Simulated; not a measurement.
NaI

The calculation's input:

```
crystal:
  lattice:
    - [4.7722534545, 0.0, 0.0]
    - [0.0, 4.1018944388, 0.0]
    - [0.0, 0.0, 6.7737783826]
  atoms:
    - { symbol: Na, position: [0.25, 0.5, 0.2499880837] }
    - { symbol: Na, position: [0.75, 0.5, 0.7500119163] }
    - { symbol: I, position: [0.25, 0.0, 0.7499134626] }
    - { symbol: I, position: [0.75, 0.0, 0.2500865374] }
basis:
  ecutwfc: 520.0
kpoints:
  mp_grid: { grid: [6, 8, 4] }
hamiltonian:
  xc: pbe
  dispersion: d3bj
scf:
  occupations: { method: gaussian, width: 0.02 }
output:
  forces: true
  stress: true
  eigenvalues: true
  write_density: true
  write_potential: true
  elf: true
  volumetric_format: npy
relax:
  adjacent_minimum: "off"
  f_tol: 0.005
  max_steps: 80
  cell: { stress_tol: 0.05 }
```

Launched as:

```sh
dft run input.yaml --threads 1 --pin off --max-ram 2048MiB --backend cpu --events-out ev --progress --plain --runs-dir out
```

Below, planes, directions and counts refer to the conventional cell (a = 4.77 Å, b = 6.77 Å, c = 4.10 Å, α = 90.00°, β = 90.00°, γ = 90.00°).

The fields are those of the relaxed geometry.

A structure from a database of computed crystals, not necessarily the ambient phase.

Level of theory: DFT PBE+D3(BJ), scalar-relativistic, plane waves, PAW.

Core electrons are frozen (PAW), so the fields are smoothed inside the atomic spheres.

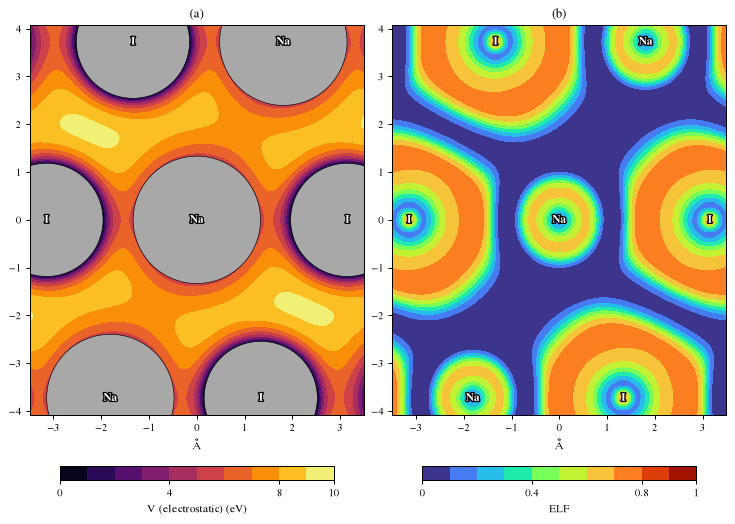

Figure 1. (a) electrostatic potential (local pseudopotential plus Hartree) felt by an electron; (b) electron localisation function on the (111) plane of the conventional cell. Grey discs cover the atomic cores in the potential map.

**Describe what can be read from this map.**

- The plane passes through Na and I nuclei.
- Na–I (3.15 Å): the ELF peaks at about 0.80 in the valence shell of I, 1.3 Å from its nucleus, and is about 0.70 at the midpoint: an ionic contact with no shared pair.
- The features right at Na lie inside the PAW spheres, where the map follows smoothed inner orbitals and isn't to be read closely.
- Outside the cores the potential energy rises away from the atoms and is highest about 2.1 Å from the nearest atoms; its zero is arbitrary.

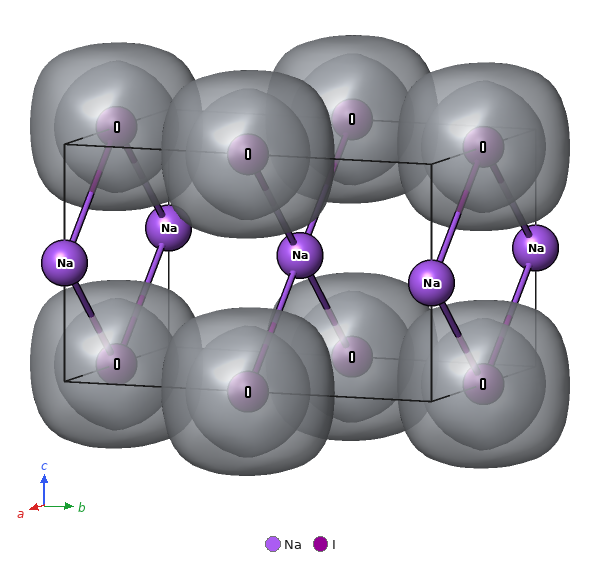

Figure 2. Isosurface of the ELF at 0.7 (grey), seen slightly off an axis. Core shells and regions of very low density are left out. Sticks mark near contacts.

**Where are the electrons localised?**

At this value the surface marks out two regions wrapped around I (the valence shell of each), counted in one cell of 4 atoms. Any copies at cell faces, edges or corners count once.

**Does the calculation make it a metal, or give it a gap?**

It is gapped, with a Kohn–Sham gap of 2.5 eV on the k-point mesh, an upper bound to the gap of this method.

The PBE+D3(BJ) cell relaxation behind this (4 atoms in its input) took 83 s (wall time) on one thread of Arm Neoverse N1, with a peak memory of 0.55 GiB. The host was shared, and the program was a development build.
